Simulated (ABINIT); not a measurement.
**KMgH3 (Pm-3m): G0W0 in ABINIT against the wavefunction cutoff in GW**

How does the gap of KMgH3 (Pm-3m) converge in the wavefunction cutoff in GW?

Calculated with ABINIT 10.8.3; LDA and many-body steps on it, plane waves.

### 1. Starting point

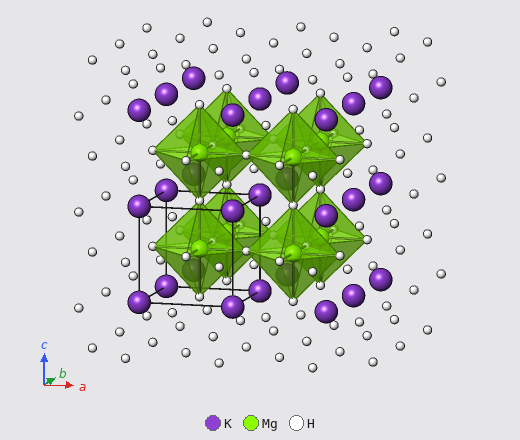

The starting structure, seen slightly off an axis (potassium purple, magnesium green, hydrogen white). 2×2×2 cells are drawn. Some periodic images of atoms are drawn too.

The cell and positions come from the Crystallography Open Database and are kept as given unless a step says otherwise.

### 2. Screening, 2×2×2 mesh, 37 bands, screening to 106.1 eV

This step: ABINIT 10.8.3; RPA screening on LDA, plane waves, norm-conserving pseudopotentials.

The RPA dielectric matrix is built and inverted for each q.

File run.abi:

```
acell 3*1.0 Angstrom
rprim 
  4.025000000000 0.000000000000 0.000000000000
  0.000000000000 4.025000000000 0.000000000000
  0.000000000000 0.000000000000 4.025000000000
ntypat 3
znucl 19 12 1
natom 5
typat 1 2 3 3 3
xred 
  0.000000000000 0.000000000000 0.000000000000
  0.500000000000 0.500000000000 0.500000000000
  0.000000000000 0.500000000000 0.500000000000
  0.500000000000 0.000000000000 0.500000000000
  0.500000000000 0.500000000000 0.000000000000
pp_dirpath "pseudos"
pseudos "K.upf, Mg.upf, H.upf"
ecut 38
ngkpt 2 2 2
nshiftk 1
shiftk 0 0 0
kptopt 1
chksymbreak 0
istwfk *1
occopt 1
irdwfk 1
optdriver 3
nband 37
ecuteps 3.9
inclvkb 2
awtr 1
symchi 1
ecutwfn 11.4
indata_prefix "in"
outdata_prefix "out"
tmpdata_prefix "tmp"
```

The run is started by

```
OMP_NUM_THREADS=1 mpirun -n 4 abinit run.abi > log
```

Log:

```text
.Version 10.8.3 of ABINIT. v10.8.2 released Aug 2026.

 Symmetries : space group Pm -3 m (#221); Bravais cP (primitive cubic)
[... echo of the input left out ...]
== DATASET  1 ==================================================================
-   mpi_nproc: 4, omp_nthreads: 1 (-1 if OMP is not activated)

--- !DatasetInfo
iteration_state: {dtset: 1, }
dimensions: {natom: 5, nkpt: 4, mband: 37, nsppol: 1, nspinor: 1, nspden: 1, mpw: 840, }
cutoff_energies: {ecut:  11.4, pawecutdg:  -1.0, }
electrons: {nelect:   2.20000000E+01, charge:   0.00000000E+00, occopt:   1.00000000E+00, tsmear:   1.00000000E-02, }

 SCREENING: Calculation of the susceptibility and dielectric matrices

 Based on a program developped by R.W. Godby, V. Olevano, G. Onida, and L. Reining.
 Incorporated in ABINIT by V. Olevano, G.-M. Rignanese, and M. Torrent.
.Using double precision arithmetic ; gwpc =  8

[... cell and pseudopotentials left out ...]
--------------------------------------------------------------------------------

 ==== K-mesh for the wavefunctions ====
 Number of points in the irreducible wedge :     4
[... list of points left out ...]
 Together with 48 symmetry operations and time-reversal symmetry
 yields     8 points in the full Brillouin Zone.

 ==== Q-mesh for the screening function ====
 Number of points in the irreducible wedge :     4
[... list of points left out ...]
 Together with 48 symmetry operations and time-reversal symmetry
 yields     8 points in the full Brillouin Zone.

 setmesh: FFT mesh size selected  =    20x   20x   20
          total number of points  =         8000

 vcoul_init : cutoff-mode = AUXILIARY_FUNCTION
 q-points for optical limit:   1
     1)      0.000010    0.000020    0.000030

- screening: taking advantage of time-reversal symmetry
- Maximum band index for partially occupied states nbvw = 11
- Remaining bands to be divided among processors   nbcw = 26
- Number of bands treated by each node ~6

 Number of electrons calculated from density =   21.5566; Expected =   22.0000
 average of density, n =  0.048988
 r_s =    1.6954
 omega_plasma =   21.3500 [eV]

 calculating chi0 at frequencies [eV] :
  1    0.000000E+00    0.000000E+00
  2    0.000000E+00    2.135003E+01

--------------------------------------------------------------------------------
  q-point number  1        q = ( 0.000000, 0.000000, 0.000000) [r.l.u.]
--------------------------------------------------------------------------------
[... chi0 elements left out ...]
 For q-point:  0.000010 0.000020 0.000030
  dielectric constant =   4.3941
  dielectric constant without local fields =   4.9517

  Average fulfillment of the sum rule on Im[epsilon] for q-point    1 :     35.01  [%]
[... wings left out ...]
  q-point number  2        q = ( 0.500000, 0.000000, 0.000000) [r.l.u.]
--------------------------------------------------------------------------------
[... chi0 elements left out ...]
  Average fulfillment of the sum rule on Im[epsilon] for q-point    2 :     44.85  [%]

 [... 2 further q-points ...]
```

It took 2.7 s on 4 MPI ranks of Arm Neoverse V1, shared host; peak memory 0.08 GiB; 11 s of CPU time.

This step gave:

| Quantity | Value |
| --- | --- |
| ε∞ with local fields, on this mesh, along the program's q direction | 4.394 |
| the same without local fields | 4.952 |
| plasma frequency | 21.35 eV |
| plane waves in the screening matrix | 171 |

Local fields lower ε∞ by 11 %. On a Γ-centred mesh this coarse the value itself is usually too large, while a short band sum pulls it down.

### 3. 11.4 Ha

This step: G0W0 on LDA, plane waves, norm-conserving pseudopotentials.

Changes to run.abi since step 2:

```diff
@@ -26,8 +26,19 @@
 irdwfk 1
-optdriver 3
+optdriver 4
 nband 37
+gwcalctyp 0
+ecutsigx 11.4
+symsigma 1
+nkptgw 3
+kptgw 
+  0.5000000000 0.0000000000 0.0000000000
+  0.5000000000 0.5000000000 0.5000000000
+  0.0000000000 0.0000000000 0.0000000000
+bdgw 
+  10 13
+  9 15
+  10 14
 ecuteps 3.9
-inclvkb 2
-awtr 1
-symchi 1
+irdscr 1
+ppmodel 1
 ecutwfn 11.4
```

Log:

```text
.Version 10.8.3 of ABINIT. v10.8.2 released Aug 2026.

 Symmetries : space group Pm -3 m (#221); Bravais cP (primitive cubic)
[... echo of the input left out ...]
== DATASET  1 ==================================================================
-   mpi_nproc: 4, omp_nthreads: 1 (-1 if OMP is not activated)

--- !DatasetInfo
iteration_state: {dtset: 1, }
dimensions: {natom: 5, nkpt: 4, mband: 37, nsppol: 1, nspinor: 1, nspden: 1, mpw: 840, }
cutoff_energies: {ecut:  11.4, pawecutdg:  -1.0, }
electrons: {nelect:   2.20000000E+01, charge:   0.00000000E+00, occopt:   1.00000000E+00, tsmear:   1.00000000E-02, }

 SIGMA: Calculation of the GW corrections

 Based on a program developped by R.W. Godby, V. Olevano, G. Onida, and L. Reining.
 Incorporated in ABINIT by V. Olevano, G.-M. Rignanese, and M. Torrent.
.Using double precision arithmetic ; gwpc =  8

[... cell and pseudopotentials left out ...]
--------------------------------------------------------------------------------

 ==== K-mesh for the wavefunctions ====
 Number of points in the irreducible wedge :     4
[... list of points left out ...]
 Together with 48 symmetry operations and time-reversal symmetry
 yields     8 points in the full Brillouin Zone.

 ==== Q-mesh for screening function ====
 Number of points in the irreducible wedge :     4
[... list of points left out ...]
 Together with 48 symmetry operations and time-reversal symmetry
 yields     8 points in the full Brillouin Zone.

 vcoul_init : cutoff-mode = AUXILIARY_FUNCTION
 q-points for optical limit:   1
     1)      0.000010    0.000020    0.000030
 setmesh: FFT mesh size selected  =    24x   24x   24
          total number of points  =        13824

 Number of electrons calculated from density =   21.5566; Expected =   22.0000
 average of density, n =  0.048988
 r_s =    1.6954
 omega_plasma =   21.3500 [eV]

 === KS Band Gaps ===
  >>>> For spin  1
   Minimum direct gap =   4.2158 [eV], located at k-point      :   0.5000  0.5000  0.5000
   Fundamental gap    =   2.0485 [eV], Top of valence bands at :   0.5000  0.0000  0.0000
                                       Bottom of conduction at :   0.5000  0.5000  0.5000
 SIGMA fundamental parameters:
 PLASMON POLE MODEL  1
 number of plane-waves for SigmaX                  799
 number of plane-waves for SigmaC and W            171
 number of plane-waves for wavefunctions           799
 number of bands                                    37
 number of independent spin polarizations            1
 number of spinorial components                      1
 number of k-points in IBZ                           4
 number of q-points in IBZ                           4
 number of symmetry operations                      48
 number of k-points in BZ                            8
 number of q-points in BZ                            8
 number of frequencies for dSigma/dE                 9
 frequency step for dSigma/dE [eV]                0.25
 number of omega for Sigma on real axis              0
 max omega for Sigma on real axis  [eV]           0.00
 zcut for avoiding poles [eV]                     0.10

 EPSILON^-1 parameters (SCR file):
 dimension of the eps^-1 matrix on file            171
 dimension of the eps^-1 matrix used               171
 number of plane-waves for wavefunctions           799
 number of bands                                    37
 number of q-points in IBZ                           4
 number of frequencies                               2
 number of real frequencies                          1
 number of imag frequencies                          1

 matrix elements of self-energy operator (all in [eV])

 Perturbative Calculation

--- !SelfEnergy_ee
iteration_state: {dtset: 1, }
kpoint     : [   0.500,    0.000,    0.000, ]
spin       : 1
KS_gap     :    5.054
QP_gap     :    7.503
Delta_QP_KS:    2.449
data: !SigmaeeData |
     Band     E0 <VxcDFT>   SigX SigC(E0)      Z dSigC/dE  Sig(E)    E-E0       E
       10  -1.018  -9.885 -13.431   2.659   0.779  -0.283 -10.577  -0.691  -1.709
       11   1.864 -11.060 -14.294   2.458   0.789  -0.268 -11.672  -0.612   1.251
       12   6.918  -9.215  -3.801  -3.179   0.822  -0.217  -7.378   1.836   8.754
       13   6.918  -9.215  -3.801  -3.179   0.822  -0.217  -7.378   1.836   8.754

--- !SelfEnergy_ee
iteration_state: {dtset: 1, }
kpoint     : [   0.500,    0.500,    0.500, ]
spin       : 1
KS_gap     :    4.216
QP_gap     :    6.569
Delta_QP_KS:    2.353
data: !SigmaeeData |
     Band     E0 <VxcDFT>   SigX SigC(E0)      Z dSigC/dE  Sig(E)    E-E0       E
        9  -0.303 -10.321 -13.915   2.691   0.781  -0.280 -11.026  -0.706  -1.009
       10  -0.303 -10.321 -13.915   2.691   0.781  -0.280 -11.026  -0.706  -1.009
[...]
--- !SelfEnergy_ee
iteration_state: {dtset: 1, }
kpoint     : [   0.000,    0.000,    0.000, ]
spin       : 1
KS_gap     :    5.981
QP_gap     :    8.130
Delta_QP_KS:    2.149
data: !SigmaeeData |
     Band     E0 <VxcDFT>   SigX SigC(E0)      Z dSigC/dE  Sig(E)    E-E0       E
[...]
12   7.350  -8.775  -3.590  -3.276   0.818  -0.223  -7.213   1.562   8.912
       13   7.350  -8.775  -3.590  -3.276   0.818  -0.223  -7.213   1.562   8.912
       14   7.350  -8.775  -3.590  -3.276   0.818  -0.223  -7.213   1.562   8.912

== END DATASET(S) ==============================================================
================================================================================

 -outvars: echo values of variables after computation  --------
           etotal      0.0000000000E+00
            nband          37
             nkpt           4
          spgroup         221
 [... the other variables as echoed above ...]

 Calculation completed.
```

Wall time 3.5 s (4 MPI ranks); peak memory 0.3 GiB; 14 s of CPU time.

Numbers from this step:

| Quantity | Value |
| --- | --- |
| G0W0 gap on the points computed | 4.309 eV |
| starting gap on the mesh | 2.048 eV |
| k of the valence top | 0.5, 0, 0 |
| k of the conduction bottom | 0.5, 0.5, 0.5 |
| Z at the valence top | 0.789 |
| Z at the conduction bottom | 0.822 |
| least direct G0W0 gap on the computed points | 6.569 eV |

### 4. Screening, 2×2×2 mesh, 37 bands, screening to 106.1 eV

This step: RPA screening on LDA, plane waves, norm-conserving pseudopotentials.

Changes to run.abi since step 3:

```diff
@@ -26,20 +26,9 @@
 irdwfk 1
-optdriver 4
+optdriver 3
 nband 37
-gwcalctyp 0
-ecutsigx 11.4
-symsigma 1
-nkptgw 3
-kptgw 
-  0.5000000000 0.0000000000 0.0000000000
-  0.5000000000 0.5000000000 0.5000000000
-  0.0000000000 0.0000000000 0.0000000000
-bdgw 
-  10 13
-  9 15
-  10 14
 ecuteps 3.9
-irdscr 1
-ppmodel 1
-ecutwfn 11.4
+inclvkb 2
+awtr 1
+symchi 1
+ecutwfn 19
 indata_prefix "in"
```

Log:

```text
.Version 10.8.3 of ABINIT. v10.8.2 released Aug 2026.

 Symmetries : space group Pm -3 m (#221); Bravais cP (primitive cubic)
[... echo of the input left out ...]
== DATASET  1 ==================================================================
-   mpi_nproc: 4, omp_nthreads: 1 (-1 if OMP is not activated)

--- !DatasetInfo
iteration_state: {dtset: 1, }
dimensions: {natom: 5, nkpt: 4, mband: 37, nsppol: 1, nspinor: 1, nspden: 1, mpw: 1750, }
cutoff_energies: {ecut:  19.0, pawecutdg:  -1.0, }
electrons: {nelect:   2.20000000E+01, charge:   0.00000000E+00, occopt:   1.00000000E+00, tsmear:   1.00000000E-02, }

 SCREENING: Calculation of the susceptibility and dielectric matrices

 Based on a program developped by R.W. Godby, V. Olevano, G. Onida, and L. Reining.
 Incorporated in ABINIT by V. Olevano, G.-M. Rignanese, and M. Torrent.
.Using double precision arithmetic ; gwpc =  8

[... cell and pseudopotentials left out ...]
--------------------------------------------------------------------------------

 ==== K-mesh for the wavefunctions ====
 Number of points in the irreducible wedge :     4
[... list of points left out ...]
 Together with 48 symmetry operations and time-reversal symmetry
 yields     8 points in the full Brillouin Zone.

 ==== Q-mesh for the screening function ====
 Number of points in the irreducible wedge :     4
[... list of points left out ...]
 Together with 48 symmetry operations and time-reversal symmetry
 yields     8 points in the full Brillouin Zone.

 setmesh: FFT mesh size selected  =    24x   24x   24
          total number of points  =        13824

 vcoul_init : cutoff-mode = AUXILIARY_FUNCTION
 q-points for optical limit:   1
     1)      0.000010    0.000020    0.000030

- screening: taking advantage of time-reversal symmetry
- Maximum band index for partially occupied states nbvw = 11
- Remaining bands to be divided among processors   nbcw = 26
- Number of bands treated by each node ~6

 Number of electrons calculated from density =   21.9557; Expected =   22.0000
 average of density, n =  0.049895
 r_s =    1.6851
 omega_plasma =   21.5468 [eV]

 calculating chi0 at frequencies [eV] :
  1    0.000000E+00    0.000000E+00
  2    0.000000E+00    2.154679E+01

--------------------------------------------------------------------------------
  q-point number  1        q = ( 0.000000, 0.000000, 0.000000) [r.l.u.]
--------------------------------------------------------------------------------
[... chi0 elements left out ...]
 For q-point:  0.000010 0.000020 0.000030
  dielectric constant =   4.3670
  dielectric constant without local fields =   4.9176

  Average fulfillment of the sum rule on Im[epsilon] for q-point    1 :     34.84  [%]
[... wings left out ...]
  q-point number  2        q = ( 0.500000, 0.000000, 0.000000) [r.l.u.]
--------------------------------------------------------------------------------
[... chi0 elements left out ...]
  Average fulfillment of the sum rule on Im[epsilon] for q-point    2 :     44.14  [%]

 [... 2 further q-points ...]
```

Elapsed: 3.1 s, on 4 MPI ranks; peak memory 0.37 GiB; 12 s of CPU time.

Numbers from this step:

- ε∞ with local fields, on this mesh, along the program's q direction: 4.367
- the same without local fields: 4.918
- plasma frequency: 21.55 eV
- plane waves in the screening matrix: 171

### 5. 19 Ha

The self-energy is evaluated for the states that the input lists, and the levels follow from it, in one-shot runs by the linearised quasiparticle equation.

This step: G0W0 on LDA, plane waves, norm-conserving pseudopotentials.

Changes to run.abi since step 4:

```diff
@@ -26,8 +26,19 @@
 irdwfk 1
-optdriver 3
+optdriver 4
 nband 37
+gwcalctyp 0
+ecutsigx 19
+symsigma 1
+nkptgw 3
+kptgw 
+  0.5000000000 0.0000000000 0.0000000000
+  0.5000000000 0.5000000000 0.5000000000
+  0.0000000000 0.0000000000 0.0000000000
+bdgw 
+  10 13
+  9 15
+  10 14
 ecuteps 3.9
-inclvkb 2
-awtr 1
-symchi 1
+irdscr 1
+ppmodel 1
 ecutwfn 19
```

Log:

```text
.Version 10.8.3 of ABINIT. v10.8.2 released Aug 2026.

 Symmetries : space group Pm -3 m (#221); Bravais cP (primitive cubic)
[... echo of the input left out ...]
== DATASET  1 ==================================================================
-   mpi_nproc: 4, omp_nthreads: 1 (-1 if OMP is not activated)

--- !DatasetInfo
iteration_state: {dtset: 1, }
dimensions: {natom: 5, nkpt: 4, mband: 37, nsppol: 1, nspinor: 1, nspden: 1, mpw: 1750, }
cutoff_energies: {ecut:  19.0, pawecutdg:  -1.0, }
electrons: {nelect:   2.20000000E+01, charge:   0.00000000E+00, occopt:   1.00000000E+00, tsmear:   1.00000000E-02, }

 SIGMA: Calculation of the GW corrections

 Based on a program developped by R.W. Godby, V. Olevano, G. Onida, and L. Reining.
 Incorporated in ABINIT by V. Olevano, G.-M. Rignanese, and M. Torrent.
.Using double precision arithmetic ; gwpc =  8

[... cell and pseudopotentials left out ...]
--------------------------------------------------------------------------------

 ==== K-mesh for the wavefunctions ====
 Number of points in the irreducible wedge :     4
[... list of points left out ...]
 Together with 48 symmetry operations and time-reversal symmetry
 yields     8 points in the full Brillouin Zone.

 ==== Q-mesh for screening function ====
 Number of points in the irreducible wedge :     4
[... list of points left out ...]
 Together with 48 symmetry operations and time-reversal symmetry
 yields     8 points in the full Brillouin Zone.

 vcoul_init : cutoff-mode = AUXILIARY_FUNCTION
 q-points for optical limit:   1
     1)      0.000010    0.000020    0.000030
 setmesh: FFT mesh size selected  =    30x   30x   30
          total number of points  =        27000

 Number of electrons calculated from density =   21.9557; Expected =   22.0000
[...]
number of plane-waves for wavefunctions          1743
 number of bands                                    37
 number of q-points in IBZ                           4
 number of frequencies                               2
 number of real frequencies                          1
 number of imag frequencies                          1

 matrix elements of self-energy operator (all in [eV])

 Perturbative Calculation

--- !SelfEnergy_ee
iteration_state: {dtset: 1, }
kpoint     : [   0.500,    0.000,    0.000, ]
spin       : 1
KS_gap     :    5.054
QP_gap     :    7.523
Delta_QP_KS:    2.468
data: !SigmaeeData |
     Band     E0 <VxcDFT>   SigX SigC(E0)      Z dSigC/dE  Sig(E)    E-E0       E
       10  -1.018 -10.031 -13.610   2.658   0.777  -0.286 -10.747  -0.716  -1.734
       11   1.864 -11.060 -14.316   2.456   0.788  -0.269 -11.691  -0.631   1.233
       12   6.918  -9.544  -4.109  -3.196   0.820  -0.219  -7.707   1.837   8.756
[...]
--- !SelfEnergy_ee
iteration_state: {dtset: 1, }
kpoint     : [   0.500,    0.500,    0.500, ]
spin       : 1
KS_gap     :    4.216
QP_gap     :    6.461
Delta_QP_KS:    2.245
data: !SigmaeeData |
     Band     E0 <VxcDFT>   SigX SigC(E0)      Z dSigC/dE  Sig(E)    E-E0       E
[...]
--- !SelfEnergy_ee
iteration_state: {dtset: 1, }
kpoint     : [   0.000,    0.000,    0.000, ]
spin       : 1
KS_gap     :    5.981
QP_gap     :    8.155
Delta_QP_KS:    2.174
data: !SigmaeeData |
     Band     E0 <VxcDFT>   SigX SigC(E0)      Z dSigC/dE  Sig(E)    E-E0       E
[...]
13   7.350  -9.209  -4.000  -3.290   0.817  -0.225  -7.642   1.567   8.917
       14   7.350  -9.209  -4.000  -3.290   0.817  -0.225  -7.642   1.567   8.917

== END DATASET(S) ==============================================================
================================================================================

 -outvars: echo values of variables after computation  --------
           etotal      0.0000000000E+00
            nband          37
             nkpt           4
          spgroup         221
 [... the other variables as echoed above ...]

 Calculation completed.
```

Wall time 3.8 s (4 MPI ranks); peak memory 0.36 GiB; 15 s of CPU time.

Numbers from this step:

* G0W0 gap on the points computed: 4.195 eV
* starting gap on the mesh: 2.048 eV
* k of the valence top: 0.5, 0, 0
* k of the conduction bottom: 0.5, 0.5, 0.5
* Z at the valence top: 0.788
* Z at the conduction bottom: 0.821
* least direct G0W0 gap on the computed points: 6.46 eV

The gap on the mesh goes from 2.05 eV to 4.20 eV, a correction of +2.15 eV.

[end of part 1 of 2]

[Paths, hosts, dates, memory and timing lines, banners, echoed tables and standing remarks are left out of the program output.]

[Logs are printed without paths, hosts, clocks, repeated set-up lines and the standing remarks that a program may print on its own settings, such as how far it seeks lower states.]

[Runs of the session that timed out or met a known fault of the program may be left out.]

[Hosts, paths, dates, database ids (printed as entryN), source tags and the programs' standing remarks are cut or masked in the printed files.]

[G0W0 gaps are taken among the corrected bands and points alone; a level outside them can change the order at an edge.]

[Where the unnamed code stands beside ABINIT at settings called matched, ABINIT's density can come from a denser mesh and the files from another edition; pairs whose starting gaps differed by over 0.03 eV were left out, so agreement reads better than it is.]
